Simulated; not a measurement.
# A series of single points on InSb

System: InSb (2 atoms in the cell).
Method: DFT PBEsol, scalar-relativistic, plane waves, PAW, PAW set soft_1, no spin polarisation.

The 6 runs differ only in the geometry, by an even scaling of the cell at fixed fractional positions. The structure derives from a Materials Project entry.

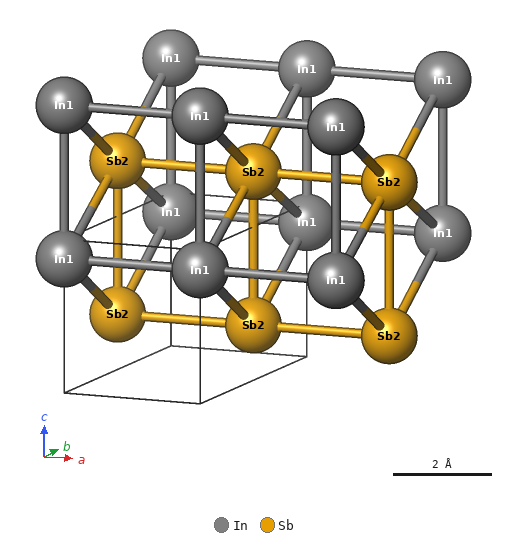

Figure 1. The structure of run 4 (ball-and-stick view of the cell of the calculation, repeated 2 × 1 × 2, seen slightly off an axis; atoms are numbered from 1 in the order of the input). An atom can appear more than once, as a periodic image.

### Input of run 4
```yaml
crystal:
  lattice:
    - [3.0173528405, 0.0, 0.0]
    - [0.0, 5.5874241725, 0.0]
    - [0.0, 0.0, 3.1953196787]
  atoms:
    - { symbol: In, position: [0.0, 0.0, 0.8748044108] }
    - { symbol: Sb, position: [0.0, 0.5, 0.3595477026] }
basis:
  ecutwfc: 420
kpoints:
  mp_grid: { grid: [14, 8, 14] }
hamiltonian:
  xc: pbesol
  pseudopotentials: { kind: paw, paw: { folder: soft_1 } }
scf:
  occupations: { method: gaussian, width: 0.15 }
output:
  forces: true
  stress: true
  eigenvalues: true
```

Command:
```bash
dft run input.yaml --threads 2 --pin off --max-ram 4096MiB --backend cpu --events-out ev --progress --plain --runs-dir out
```

Run 2 differs from it as follows:
```diff
-    - [3.0173528405, 0.0, 0.0]
-    - [0.0, 5.5874241725, 0.0]
-    - [0.0, 0.0, 3.1953196787]
+    - [2.9627371847, 0.0, 0.0]
+    - [0.0, 5.4862888889, 0.0]
+    - [0.0, 0.0, 3.1374827306]
```

### Results, with one run withheld

```csv
run,volume per atom (Å³),"free energy per atom, from the lowest run given (meV)",pressure (GPa)
1,24.780,34.29,5.49
2,25.499,?,?
3,26.217,3.52,1.57
4,26.935,0.00,0.04
5,28.372,11.04,−2.37
6,29.090,23.81,−3.30
```

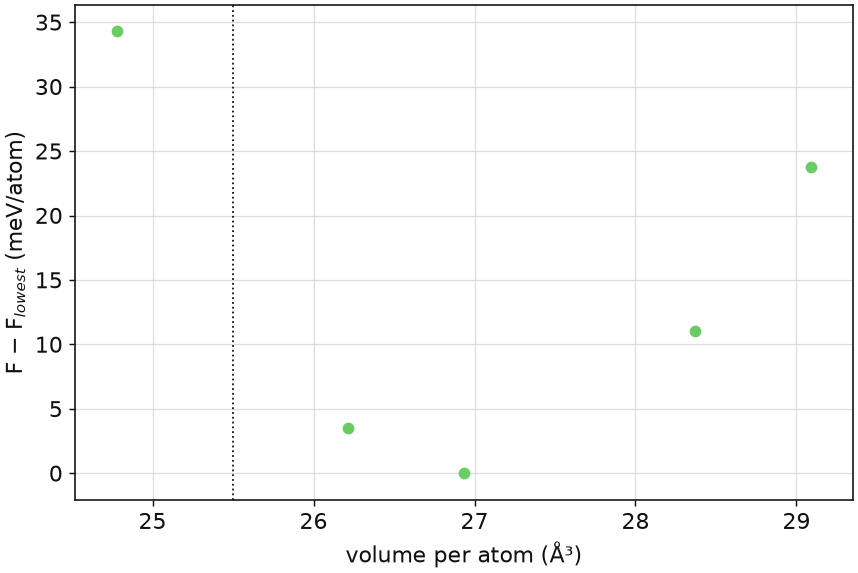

Figure 2. Free energy per atom of the runs given; the dotted line marks run 2.

Estimate the energy of run 2 from the others.

A cubic polynomial in V^(−2/3) (the Birch–Murnaghan form), fitted to the 5 runs given, misses them by under 0.01 meV per atom. With x = V^(−2/3) − 0.11110 Å⁻², it reads F = 0.014884 − 217.27 x + 8.0476e+05 x² + 4.0961e+06 x³ (meV per atom). At run 2 it gives 14.49 meV per atom, and the run itself gives 14.51. The slope of the fit gives a pressure −dF/dV of 3.38 GPa there, and the run prints 3.38 GPa. The fit has its minimum at 26.955 Å³ per atom, where V d²F/dV² gives 52.7 GPa. Cell shape and fractional positions are held, so this is the stiffness under even scaling; the relaxed bulk modulus wasn't computed.

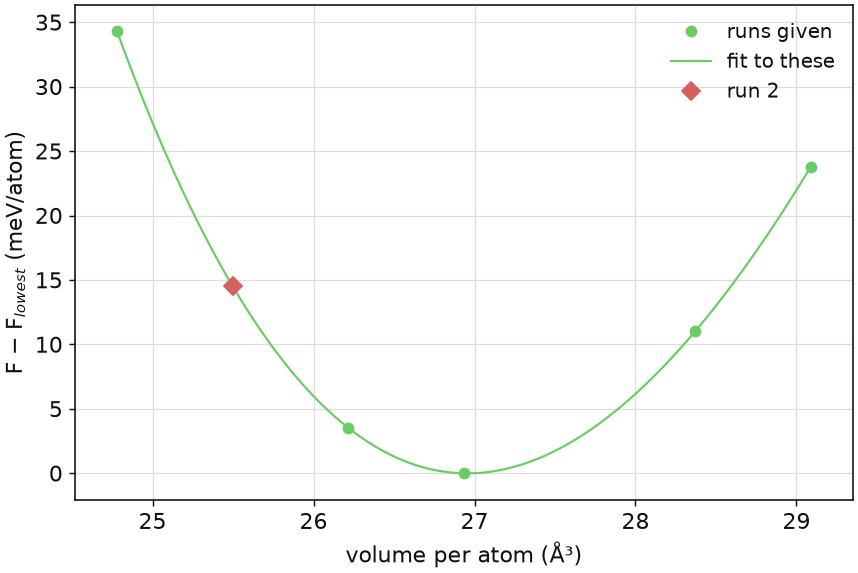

Figure 3. The fit and the withheld run.

### Output, shortened to warnings, some set-up lines, iterations and results (run 2)
```
Warning: [file] the record states the generating functional pbe (its physics header spells it `PBE`), which answers neither for hamiltonian.xc's functional nor for the pbesol family's — results may be inconsistent (PPs are generated against a specific XC)
Warning: [file] the record states the generating functional pbe (its physics header spells it `PBE`), which answers neither for hamiltonian.xc's functional nor for the pbesol family's — results may be inconsistent (PPs are generated against a specific XC)
Basis set: ecut = 420 eV, 1013 PW (Γ), exchange–correlation on 40×80×48 points (8 copies of the dense FFT grid, shifted against one another)
Symmetry: 4 space group operations
k-points: 320 of 1568 (time reversal used)
Initial density: superposition of atomic densities (chi_scale 0.1, normalization cell, long waves kept (reshape's long-wave potential 0.02 eV rms))
[...]
SCF iter   1: F=—  HF=-11933.769661 eV  |F-HF|=—  |Δ(HF+E_count)|=         —  Δρ=2.31e-2  dr2=9.81e-1  ethr=3.10e-3  ⟨swp⟩=5.8  Hψ=29171  notcnv=0
SCF iter   2: F=—  HF=-11933.621389 eV  |F-HF|=—  |Δ(HF+E_count)|=   1.48e-1  Δρ=1.45e-2  dr2=4.29e-1  ethr=3.10e-3  ⟨swp⟩=2.0  Hψ=9090  notcnv=0  defer=30
SCF iter   3: F=—  HF=-11933.517572 eV  |F-HF|=—  |Δ(HF+E_count)|=   1.04e-1  Δρ=2.02e-3  dr2=7.28e-3  ethr=1.53e-3  ⟨swp⟩=2.3  Hψ=7872  notcnv=0  defer=35
SCF iter   4: F=—  HF=-11933.517079 eV  |F-HF|=—  |Δ(HF+E_count)|=   4.93e-4  Δρ=1.03e-3  dr2=7.69e-4  ethr=2.60e-5  ⟨swp⟩=1.7  Hψ=8515  notcnv=0  defer=40
SCF iter   5: F=—  HF=-11933.517005 eV  |F-HF|=—  |Δ(HF+E_count)|=   7.35e-5  Δρ=2.90e-4  dr2=8.87e-5  ethr=2.75e-6  ⟨swp⟩=2.1  Hψ=7807  notcnv=0  defer=40
SCF iter   6: F=—  HF=-11933.516999 eV  |F-HF|=—  |Δ(HF+E_count)|=   6.18e-6  Δρ=7.68e-5  dr2=3.37e-6  ethr=3.17e-7  ⟨swp⟩=2.1  Hψ=8466  notcnv=0  defer=40
SCF iter   7: F=—  HF=-11933.516998 eV  |F-HF|=—  |Δ(HF+E_count)|=   1.21e-6  Δρ=1.84e-5  dr2=1.71e-7  ethr=1.21e-8  ⟨swp⟩=2.0  Hψ=8649  notcnv=0  defer=40
SCF iter   8: F=-11933.516998 eV  HF=-11933.516998 eV  |F-HF|=2.43e-9  |Δ(HF+E_count)|=   4.17e-8  Δρ=3.98e-6  dr2=1.10e-8  ethr=3.57e-10  ⟨swp⟩=6.8  Hψ=25799  notcnv=0
SCF 1 converged in 8 iterations: F = -11933.516998 eV  dr2 = 1.10e-8
SCF converged after 8 iterations
Free energy (F): -11933.516998 eV
Harris-Foulkes:  -11933.516998 eV  (|F-HF|=2.43e-9)
Internal energy: -11933.504405 eV  (E = F + TS)
E sigma→0 (E₀):  -11933.510702 eV
Entropy (-TS):   -0.012593 eV (-6.296 meV/atom)
Fermi energy:    11.458994 eV
--- Per-component energies (eV) ---
  E_band       = -153.182928
  E_kinetic    = 382.551723
  E_local      = -2444.396888  (includes V_loc(G=0)·N_el)
  E_nonlocal   = 719.400011
  E_hartree    = 1001.451066
  E_xc         = -241.867734
  E_vxc        = -182.835690  (∫ρ·V_xc dr)
  E_paw        = -8603.329806  (= ΣΔE_a)
  E_vpaw       = -630.806478  (= ΣTr[D̂ρ^β])
  E_aug_tail   = 0.000274  (compensation charges beyond the density's cutoff)
  E_ewald      = -2747.880808
  E_core_change = 0.567759  (= ΣΔE_core)
  E_smearing   = -0.012593  (= −TS)
  E_closure    = -0.000000  (closes the sum)
  Σ components = -11933.516998   (vs F -11933.516998, Δ=0.00e0)
--- Forces (eV/Å), atoms counted from 1 ---
  atom   1  In    -0.00000000     0.00000000    -0.01974257
  atom   2  Sb     0.00000000     0.00000000     0.01974147
  max |Σ_I F_I| component: 1.10e-6 eV/Å
--- Stress (GPa, compression-positive) ---
        3.433930       0.000000       0.000000
        0.000000       3.258840      -0.000000
        0.000000      -0.000000       3.440172
  P = ⅓ Tr σ = 3.3776 GPa (33.776 kbar)
```

Warnings of the run: the PAW datasets were made with another functional.

Time and hardware: 6 timed runs behind this (PBEsol single point; inputs of 2 atoms) took 23 to 27 s of wall time each (median 25 s), on 2 threads of Arm Neoverse N1. The hosts were shared, so the times are rough. The program was a development build.
